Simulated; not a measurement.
**Ge: energies, forces and stress near the listed structure**

How do energy, forces, pressure and gap of Ge change under moves of single atoms, further strains and shifts, distortions that keep the symmetry, other functionals? Each case is one self-consistent run.

Method: DFT PBE, scalar-relativistic, plane waves, PAW.

1 further run of the same task is left out (set aside as unsound or not needed).

### Step 1. The system as given

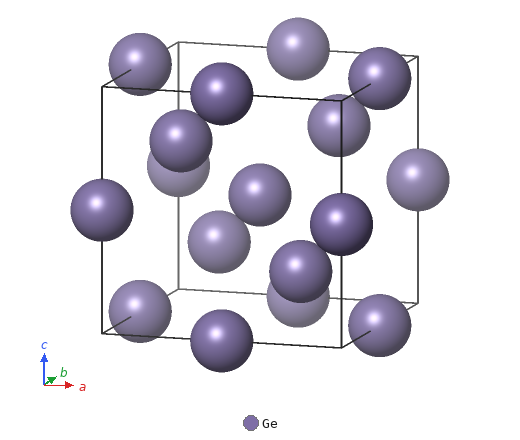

The starting structure, seen slightly off an axis (germanium purple). The cell drawn here is the conventional one.

Coordinates:

```
CELL_PARAMETERS angstrom
0.00000 2.82877 2.82877
2.82877 0.00000 2.82877
2.82877 2.82877 0.00000
ATOMIC_POSITIONS crystal
Ge 0.50000 0.50000 0.50000
Ge 0.75000 0.75000 0.75000
```

The structure comes from the Crystallography Open Database.

### Step 2. Functional and cell changed: LDA

The change: strain xx, yy, zz, yz, xz, xy = +0.0, +0.0, +0.0, +0.0, +0.0, +0.0 %.

input.yaml

```yaml
crystal:
  lattice:
    - [0.0, 2.8300429465, 2.8300429465]
    - [2.8300429465, 0.0, 2.8300429465]
    - [2.8300429465, 2.8300429465, 0.0]
  atoms:
    - { symbol: Ge, position: [0.5, 0.5, 0.5] }
    - { symbol: Ge, position: [0.75, 0.75, 0.75] }
basis:
  ecutwfc: 420
kpoints:
  mp_grid: { grid: [14, 14, 14] }
hamiltonian:
  xc: lda
scf:
  occupations: { method: gaussian, width: 0.1 }
output:
  forces: true
  stress: true
  eigenvalues: true
  populations: true
```

Standard output (excerpt; [...] marks lines left out):

```text
Warning: RAYON_NUM_THREADS=1 ignored (pool sized by the plan → 1); use --threads N
[...]
Pseudopotentials: kind: paw
Pseudopotential: Ge, paw, valence charge 14, recommended cutoff 420 eV (normal), Ge.paw
Functional definition: SPW92
[...]
Crystal: 2 atoms, lattice volume = 45.332 Å³
Basis set: ecut = 420 eV, 893 PW (Γ)
Bands: 18, of which v1, the nominal top of the filled ones, is band 14 counted from 1 (13 counted from 0)
Symmetry: 48 space group operations
Space group: Fd-3m (ITA 227), of the structure as read, at distance tolerance 3.6e-5 Å
k-points: 104 of 2744
[...]
SCF iter   1: F=—  HF=-8431.438202 eV  |F-HF|=—  |Δ(HF+E_count)|=         —  Δρ=4.99e-3  dr2=4.57e-3  ethr=1.77e-3  ⟨swp⟩=5.7  Hψ=8777  notcnv=0
[...]
SCF iter   8: F=-8431.436159 eV  HF=-8431.436159 eV  |F-HF|=1.67e-8  |Δ(HF+E_count)|=   3.00e-7  Δρ=5.53e-6  dr2=6.69e-9  ethr=3.57e-10  ⟨swp⟩=4.6  Hψ=7551  notcnv=0
[...]
SCF converged after 8 iterations
Free energy (F): -8431.436159 eV
[...]
E sigma→0 (E₀):  -8431.435986 eV
Entropy (-TS):   -0.000347 eV (-0.173 meV/atom)
Fermi energy:    8.239311 eV
[...]
--- Forces (eV/Å), atoms counted from 1 ---
  atom   1  Ge    -0.00000000     0.00000000    -0.00000000
  atom   2  Ge    -0.00000000    -0.00000000    -0.00000000
[...]
--- Stress (GPa, compression-positive) ---
       -1.377780       0.000000      -0.000000
       -0.000000      -1.377780      -0.000000
       -0.000000      -0.000000      -1.377780
  P = ⅓ Tr σ = -1.3778 GPa (-13.778 kbar)
--- Band table (eV; the first three rows and the last of 104) ---
  k-point 0: bands = ["-16.6773", "-16.6773", "-16.6773", "-16.6410", "-16.6410", "-16.4305", "-16.4305", "-16.4305", "-16.4180", "-16.4180", "-4.5648", "8.0427", "8.2436", "8.2436", "8.2436", "10.7708", "10.7708", "10.7708"]
[...]
--- Löwdin populations: 2 sites ---
  site symbol       q [e]
     0     Ge     13.9814
     1     Ge     13.9814
  spilling = 0.001332 (of n_electrons = 28.000000)
```

Run time: 3.1 s. Hardware: 1 thread of an x86-64 CPU, shared host; peak memory 0.4 GiB.

Site by site:

```
atom  Löwdin electrons
 Ge1             13.98
 Ge2             13.98
```

### Step 3. A distortion that keeps the symmetry

The change: strain xx, yy, zz, yz, xz, xy = +3.6, +3.6, +3.6, +0.0, +0.0, +0.0 %.

input.yaml

```yaml
crystal:
  lattice:
    - [0.0, 2.9298702398, 2.9298702398]
    - [2.9298702398, 0.0, 2.9298702398]
    - [2.9298702398, 2.9298702398, 0.0]
  atoms:
    - { symbol: Ge, position: [0.5, 0.5, 0.5] }
    - { symbol: Ge, position: [0.75, 0.75, 0.75] }
basis:
  ecutwfc: 420
kpoints:
  mp_grid: { grid: [14, 14, 14] }
hamiltonian:
  xc: pbe
scf:
  occupations: { method: gaussian, width: 0.1 }
output:
  forces: true
  stress: true
  eigenvalues: true
```

Standard output (excerpt; [...] marks lines left out):

```text
Warning: RAYON_NUM_THREADS=1 ignored (pool sized by the plan → 1); use --threads N
[...]
Pseudopotentials: kind: paw
Pseudopotential: Ge, paw, valence charge 14, recommended cutoff 420 eV (normal), Ge.paw
Functional definition: PBE
[...]
Crystal: 2 atoms, lattice volume = 50.301 Å³
Basis set: ecut = 420 eV, 941 PW (Γ), exchange–correlation on 60×60×60 points (8 copies of the dense FFT grid, shifted against one another)
Bands: 18, of which v1, the nominal top of the filled ones, is band 14 counted from 1 (13 counted from 0)
Symmetry: 48 space group operations
Space group: Fd-3m (ITA 227), of the structure as read, at distance tolerance 3.7e-5 Å
k-points: 104 of 2744
[...]
SCF iter   1: F=—  HF=-8589.946740 eV  |F-HF|=—  |Δ(HF+E_count)|=         —  Δρ=1.69e-3  dr2=2.06e-3  ethr=1.77e-3  ⟨swp⟩=5.7  Hψ=8732  notcnv=0
[...]
SCF iter   7: F=-8589.946454 eV  HF=-8589.946454 eV  |F-HF|=9.77e-9  |Δ(HF+E_count)|=   6.59e-7  Δρ=7.06e-6  dr2=9.36e-9  ethr=3.57e-10  ⟨swp⟩=5.1  Hψ=7378  notcnv=0
[...]
SCF converged after 7 iterations
Free energy (F): -8589.946454 eV
[...]
E sigma→0 (E₀):  -8589.946064 eV
Entropy (-TS):   -0.000780 eV (-0.390 meV/atom)
Fermi energy:    7.191389 eV
[...]
--- Forces (eV/Å), atoms counted from 1 ---
  atom   1  Ge    -0.00000000    -0.00000000     0.00000000
  atom   2  Ge    -0.00000000    -0.00000000     0.00000000
[...]
--- Stress (GPa, compression-positive) ---
       -2.633584      -0.000000      -0.000000
       -0.000000      -2.633584      -0.000000
        0.000000      -0.000000      -2.633584
  P = ⅓ Tr σ = -2.6336 GPa (-26.336 kbar)
--- Band table (eV; the first three rows and the last of 104) ---
  k-point 0: bands = ["-17.4273", "-17.4273", "-17.4273", "-17.3992", "-17.3992", "-17.2381", "-17.2381", "-17.2381", "-17.2330", "-17.2330", "-4.7643", "6.3602", "7.2516", "7.2516", "7.2516", "9.7496", "9.7496", "9.7496"]
[...]
```

It took 2.6 s on 1 thread of an x86-64 CPU, shared host; peak memory 0.42 GiB.

### Step 4. One atom moved

Against the listed cell: atom 1 (Ge) moved by 0.23 Å.

input.yaml

```yaml
crystal:
  lattice:
    - [0.0, 2.82877, 2.82877]
    - [2.82877, 0.0, 2.82877]
    - [2.82877, 2.82877, 0.0]
  atoms:
    - { symbol: Ge, position: [0.4602300647, 0.5397699353, 0.5397699353] }
    - { symbol: Ge, position: [0.75, 0.75, 0.75] }
basis:
  ecutwfc: 420
kpoints:
  mp_grid: { grid: [12, 12, 12] }
hamiltonian:
  xc: pbe
scf:
  occupations: { method: gaussian, width: 0.1 }
output:
  forces: true
  stress: true
  eigenvalues: true
```

Standard output (excerpt; [...] marks lines left out):

```text
Warning: RAYON_NUM_THREADS=1 ignored (pool sized by the plan → 1); use --threads N
[...]
Pseudopotentials: kind: paw
Pseudopotential: Ge, paw, valence charge 14, recommended cutoff 420 eV (normal), Ge.paw
Functional definition: PBE
[...]
Crystal: 2 atoms, lattice volume = 45.271 Å³
Basis set: ecut = 420 eV, 893 PW (Γ), exchange–correlation on 54×54×54 points (8 copies of the dense FFT grid, shifted against one another)
Bands: 18, of which v1, the nominal top of the filled ones, is band 14 counted from 1 (13 counted from 0)
Symmetry: 8 space group operations
Space group: Imma (ITA 74), of the structure as read, at distance tolerance 3.6e-5 Å
k-points: 280 of 1728
[...]
SCF iter   1: F=—  HF=-8589.659945 eV  |F-HF|=—  |Δ(HF+E_count)|=         —  Δρ=1.37e-3  dr2=7.40e-4  ethr=1.77e-3  ⟨swp⟩=5.8  Hψ=23899  notcnv=0
[...]
SCF iter   7: F=-8589.659406 eV  HF=-8589.659406 eV  |F-HF|=3.97e-8  |Δ(HF+E_count)|=   3.36e-8  Δρ=9.86e-6  dr2=2.17e-8  ethr=3.57e-10  ⟨swp⟩=5.0  Hψ=19688  notcnv=0
[...]
SCF converged after 7 iterations
Free energy (F): -8589.659406 eV
[...]
E sigma→0 (E₀):  -8589.659008 eV
Entropy (-TS):   -0.000796 eV (-0.398 meV/atom)
Fermi energy:    8.795670 eV
[...]
--- Forces (eV/Å), atoms counted from 1 ---
  atom   1  Ge    -2.41842954    -0.00000000    -0.00000000
  atom   2  Ge     2.41842954     0.00000000     0.00000000
[...]
--- Stress (GPa, compression-positive) ---
        3.594001      -0.000000      -0.000000
        0.000000       6.118556       7.809306
       -0.000000       7.809306       6.118556
  P = ⅓ Tr σ = 5.2770 GPa (52.770 kbar)
--- Band table (eV; the first three rows and the last of 280) ---
  k-point 0: bands = ["-16.3304", "-16.3231", "-16.2684", "-16.2479", "-16.2369", "-16.0691", "-16.0358", "-16.0274", "-16.0206", "-16.0131", "-4.2572", "7.5326", "8.5921", "8.7096", "9.6150", "10.3389", "10.9753", "11.9325"]
[...]
```

Wall time 6.2 s (1 thread of an x86-64 CPU, shared host); peak memory 0.5 GiB.

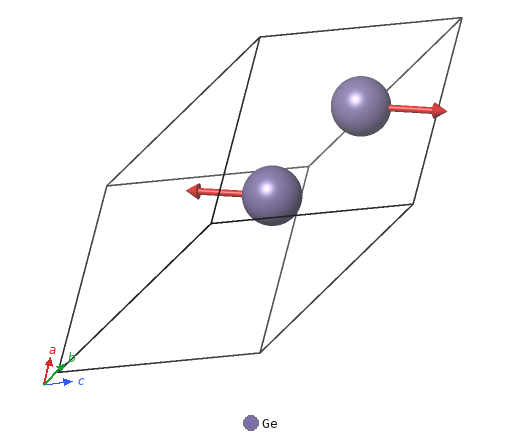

The distorted cell with the forces as red arrows; the longest stands for 2.42 eV/Å.

### Step 5. A distortion of lower symmetry

The change: strain xx, yy, zz, yz, xz, xy = +6.9, +3.5, +3.5, +6.0, -2.4, +2.4 %; atoms moved by 0.10 Å root mean square, at most 0.10 Å.

input.yaml

```yaml
crystal:
  lattice:
    - [0.0, 3.0984649318, 3.0984649318]
    - [2.9552443067, 0.2377298308, 2.860735101]
    - [3.0912515683, 2.9967423626, 0.1017225692]
  atoms:
    - { symbol: Ge, position: [0.4876223547, 0.494532862, 0.5302224286] }
    - { symbol: Ge, position: [0.7623776453, 0.755467138, 0.7197775714] }
basis:
  ecutwfc: 420
kpoints:
  mp_grid: { grid: [12, 12, 12] }
hamiltonian:
  xc: pbe
scf:
  occupations: { method: gaussian, width: 0.1 }
output:
  forces: true
  stress: true
  eigenvalues: true
```

Standard output (excerpt; [...] marks lines left out):

```text
Warning: RAYON_NUM_THREADS=1 ignored (pool sized by the plan → 1); use --threads N
[...]
Pseudopotentials: kind: paw
Pseudopotential: Ge, paw, valence charge 14, recommended cutoff 420 eV (normal), Ge.paw
Functional definition: PBE
[...]
Crystal: 2 atoms, lattice volume = 51.632 Å³
Basis set: ecut = 420 eV, 1005 PW (Γ), exchange–correlation on 60×60×60 points (8 copies of the dense FFT grid, shifted against one another)
Bands: 18, of which v1, the nominal top of the filled ones, is band 14 counted from 1 (13 counted from 0)
Symmetry: 4 space group operations
Space group: C2/m (ITA 12), of the structure as read, at distance tolerance 3.7e-5 Å
k-points: 476 of 1728
[...]
SCF iter   1: F=—  HF=-8589.627410 eV  |F-HF|=—  |Δ(HF+E_count)|=         —  Δρ=1.46e-3  dr2=1.32e-3  ethr=1.77e-3  ⟨swp⟩=5.7  Hψ=40215  notcnv=0
[...]
SCF iter   7: F=-8589.626654 eV  HF=-8589.626654 eV  |F-HF|=1.02e-8  |Δ(HF+E_count)|=   3.96e-7  Δρ=6.95e-6  dr2=1.56e-8  ethr=3.57e-10  ⟨swp⟩=5.1  Hψ=33846  notcnv=0
[...]
SCF converged after 7 iterations
Free energy (F): -8589.626654 eV
[...]
E sigma→0 (E₀):  -8589.625600 eV
Entropy (-TS):   -0.002108 eV (-1.054 meV/atom)
Fermi energy:    7.016379 eV
[...]
--- Forces (eV/Å), atoms counted from 1 ---
  atom   1  Ge    -0.04843220    -1.02066314     1.02066314
  atom   2  Ge     0.04843220     1.02066314    -1.02066314
[...]
--- Stress (GPa, compression-positive) ---
       -3.062037      -4.325048       4.325048
       -4.325047      -1.716827      -4.905473
        4.325047      -4.905473      -1.716827
  P = ⅓ Tr σ = -2.1652 GPa (-21.652 kbar)
--- Band table (eV; the first three rows and the last of 476) ---
  k-point 0: bands = ["-17.8107", "-17.7305", "-17.7255", "-17.7224", "-17.7172", "-17.6027", "-17.5917", "-17.5668", "-17.5554", "-17.5090", "-4.9519", "5.5391", "6.3996", "6.4116", "8.1366", "8.8118", "9.0558", "10.8147"]
[...]
```

It took 12 s on 1 thread of an x86-64 CPU, shared host; peak memory 0.66 GiB.

[end of part 1 of 2]
